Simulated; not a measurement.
# The band structure of AlPO₄

AlPO₄ (space group I4̄, No. 82), with a = 5.021 Å and c = 7.378 Å. These bands were computed with LDA (a plane-wave cutoff of 420 eV and 6 × 6 × 6 k-points). Dots are the computed points. Zero is the top of the valence band.

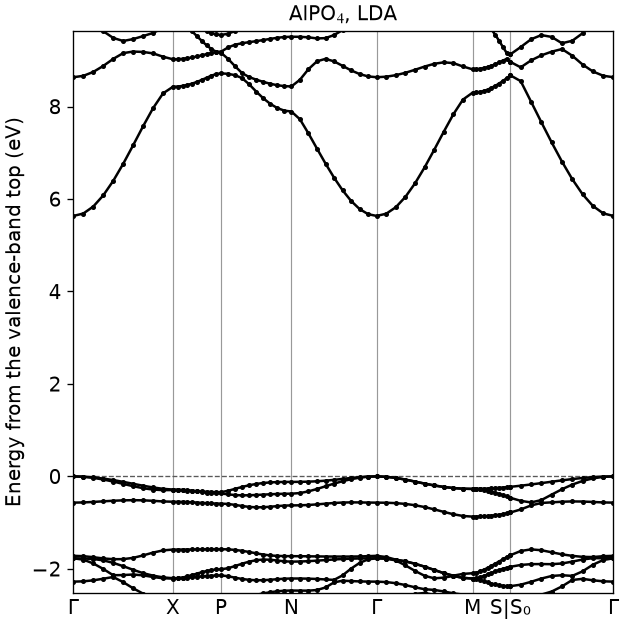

## Read from the plot

1. Where on the path does the valence band peak?
2. Where does the lowest empty state lie?
3. Is the gap on this path direct, and how large is it?

## Answers

1. At Γ.
2. At Γ.
3. Direct, 5.63 eV.

LDA as a rule gives too small a gap, so the measured one is probably larger. The run says nothing on whether this crystal structure is the stable one.

The run (SCF and bands, LDA, AlPO4, 6 atoms, k-mesh 6×6×6, cutoff 420 eV) took 10 s on 1 × NVIDIA H100 80GB HBM3 (shared by up to 6 runs) with 2 threads of AMD EPYC 7R13 (Zen 3), shared host.
